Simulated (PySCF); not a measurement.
# PBE0/cc-pVTZ run of BrF (bromine fluoride)

Aim: the energy change on altering one bond length of BrF (bromine fluoride) at PBE0/cc-pVTZ, from 2 runs. 

The results are computed with PySCF 2.14.0.

4 further runs of the same task are left out: 4 set aside as unsound or not needed.

**Measured values to compare with.**

NIST CCCBDB quotes, for the gas: dipole moment 1.42 D.

How close the calculation comes is told below.

## (1) The structure to begin with

The species is BrF (2 atoms), meant as a singlet with charge 0. As SMILES, `FBr`. The coordinates come from a PBE0-D4/def2-TZVP relaxation.

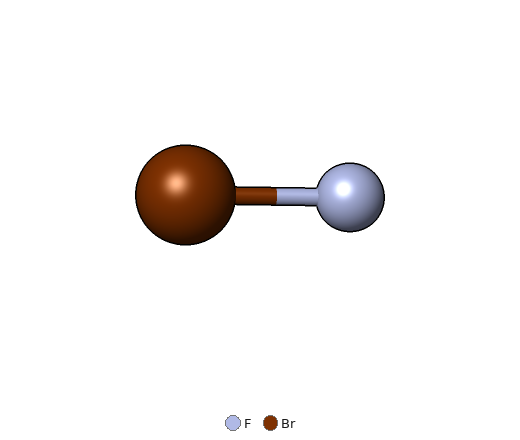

Viewed from a chosen angle; fluorine light blue, bromine brown.

## (2) A single-point energy at PBE0/cc-pVTZ

Contents of job.py:

```python
# bromine fluoride
from pyscf import gto, dft

mol = gto.M(
    atom=[
    ('F', (-0.000000, -0.000000, 0.023210)),
    ('Br', (0.000000, 0.000000, 1.776730)),
],
    charge=0,
    basis='cc-pvtz',
    verbose=4,
    max_memory=1860,
    spin=0,
)

calc0 = dft.RKS(mol, xc='pbe0')
calc0.grids.level = 5
calc0.conv_tol = 1e-10
calc0.kernel()
if not calc0.converged:
    calc0 = calc0.newton().run(calc0.mo_coeff, calc0.mo_occ)

e_final = calc0.e_tot
print('E(%s) = %.9f' % ('PBE0', e_final))
```

Run with:

```bash
$ OMP_NUM_THREADS=1 python job.py
```

Log:

```text
PySCF version 2.14.0

[INPUT] num. atoms = 2
[INPUT] num. electrons = 44
[INPUT] charge = 0
[INPUT] spin (= nelec alpha-beta = 2S) = 0
[INPUT] symmetry False subgroup None
[INPUT] Mole.unit = angstrom
[INPUT] Symbol           X                Y                Z      unit          X                Y                Z       unit  Magmom
[INPUT]  1 F      0.000000000000   0.000000000000   0.023210000000 AA    0.000000000000   0.000000000000   0.043860543351 Bohr   0.0
[INPUT]  2 Br     0.000000000000   0.000000000000   1.776730000000 AA    0.000000000000   0.000000000000   3.357533097298 Bohr   0.0

nuclear repulsion = 95.0606901773576
number of shells = 19
number of NR pGTOs = 153
number of NR cGTOs = 73
basis = cc-pvtz
ecp = {}

******** <class 'pyscf.dft.rks.RKS'> ********
method = RKS
initial guess = minao
damping factor = 0
level_shift factor = 0
DIIS = <class 'pyscf.scf.diis.CDIIS'>
diis_start_cycle = 1
diis_space = 8
diis_damp = 0
SCF conv_tol = 1e-10
SCF conv_tol_grad = None
SCF max_cycles = 50
direct_scf = True
direct_scf_tol = 1e-13
XC library pyscf.dft.libxc version 7.0.0
    S. Lehtola, C. Steigemann, M. J.T. Oliveira, and M. A.L. Marques.,  SoftwareX 7, 1–5 (2018)
XC functionals = pbe0
radial grids:
    Treutler-Ahlrichs [JCP 102, 346 (1995); DOI:10.1063/1.469408] (M4) radial grids

becke partition: Becke, JCP 88, 2547 (1988); DOI:10.1063/1.454033
pruning grids: <function nwchem_prune>
grids dens level: 5
symmetrized grids: False
atomic radii adjust function: <function treutler_atomic_radii_adjust>
small_rho_cutoff = 0
Set gradient conv threshold to 1e-05
Initial guess from minao.
tot grids = 88616
init E= -2672.69048470834
  HOMO = -0.308304528934136  LUMO = -0.16663572807361  gap/eV = 3.85500
cycle= 1 E= -2673.58646797534  delta_E= -0.896  |g|= 0.493  |ddm|= 1.34
  HOMO = -0.306096839750047  LUMO = -0.113485701636897  gap/eV = 5.24122
cycle= 2 E= -2673.49614272296  delta_E= 0.0903  |g|= 0.884  |ddm|= 0.59
  HOMO = -0.327470841981598  LUMO = -0.129261679493604  gap/eV = 5.39355
cycle= 3 E= -2673.62237447644  delta_E= -0.126  |g|= 0.0908  |ddm|= 0.395
  HOMO = -0.321568844884965  LUMO = -0.118805697239917  gap/eV = 5.51747
cycle= 4 E= -2673.62361809541  delta_E= -0.00124  |g|= 0.0174  |ddm|= 0.0477
  HOMO = -0.32389582855862  LUMO = -0.120249352532891  gap/eV = 5.54150
cycle= 5 E= -2673.62366547074  delta_E= -4.74e-05  |g|= 0.00207  |ddm|= 0.00987
  HOMO = -0.323637782796293  LUMO = -0.12006396884472  gap/eV = 5.53953
cycle= 6 E= -2673.62366625958  delta_E= -7.89e-07  |g|= 0.000456  |ddm|= 0.00131
  HOMO = -0.323605943841699  LUMO = -0.12004452840557  gap/eV = 5.53919
cycle= 7 E= -2673.6236663133  delta_E= -5.37e-08  |g|= 9.77e-05  |ddm|= 0.000344
  HOMO = -0.32361648214039  LUMO = -0.120054268399103  gap/eV = 5.53921
cycle= 8 E= -2673.62366631528  delta_E= -1.98e-09  |g|= 1.53e-05  |ddm|= 6.06e-05
  HOMO = -0.323618491998037  LUMO = -0.120055951073777  gap/eV = 5.53922
cycle= 9 E= -2673.62366631533  delta_E= -4.59e-11  |g|= 1.32e-06  |ddm|= 9.63e-06
  HOMO = -0.323617896440073  LUMO = -0.120055339817897  gap/eV = 5.53922
Extra cycle  E= -2673.62366631532  delta_E= 1.18e-11  |g|= 1e-06  |ddm|= 2.02e-06
converged SCF energy = -2673.62366631532
E(PBE0) = -2673.623666315
```

Run time: 5.1 s. Hardware: 1 thread of Arm Neoverse V2, shared host; peak memory 0.34 GiB.

## (3) The distorted shape, same level

Contents of calc.py:

```python
from pyscf import gto, dft

molecule = gto.M(
    atom=[
    ('F', (-0.000000, -0.000000, -0.853570)),
    ('Br', (0.000000, 0.000000, 1.776730)),
],
    max_memory=1860,
    spin=0,
    charge=0,
    verbose=3,
    basis='cc-pvtz',
)

mf = dft.RKS(molecule)
mf.xc = 'pbe0'
mf.grids.level = 5
mf.conv_tol = 1e-10
mf.kernel()
if not mf.converged:
    mf = mf.newton().run(mf.mo_coeff, mf.mo_occ)

etot = mf.e_tot
print('Final energy', etot)
```

Run with:

```bash
$ OMP_NUM_THREADS=1 python calc.py
```

Log:

```text
converged SCF energy = -2673.51401264718
Final energy -2673.514012647184
```

Run time: 5.7 s. Hardware: 1 thread of Arm Neoverse V2, shared host; peak memory 0.34 GiB.

## (4) What came out

Level: PBE0/cc-pVTZ.

| quantity | value |
| --- | --- |
| first shape: total energy | -2673.62367 Eh |
| first shape: dipole moment | 1.35 D |
| first shape: HOMO energy | -8.81 eV |
| first shape: LUMO energy | -3.27 eV |
| first shape: HOMO–LUMO gap | 5.54 eV |
| distorted shape: total energy | -2673.51401 Eh |
| distorted shape: dipole moment | 2.92 D |
| distorted shape: HOMO energy | -10.02 eV |
| distorted shape: LUMO energy | -7.65 eV |
| distorted shape: HOMO–LUMO gap | 2.37 eV |
| energy change with the F1–Br2 bond stretched from 1.754 to 2.630 Å | 2.984 eV |

One bond (distorted shape) is far stretched, which a spin-restricted single reference describes badly; a broken-symmetry solution may lie lower. With the F1–Br2 bond stretched from 1.754 to 2.630 Å the energy rises by 2.98 eV (69 kcal/mol). A restricted reference can't describe the breaking bond well at this length. The measured dipole moment is 1.42 D (NIST CCCBDB); the computed value is 0.07 D (5 %) too low.
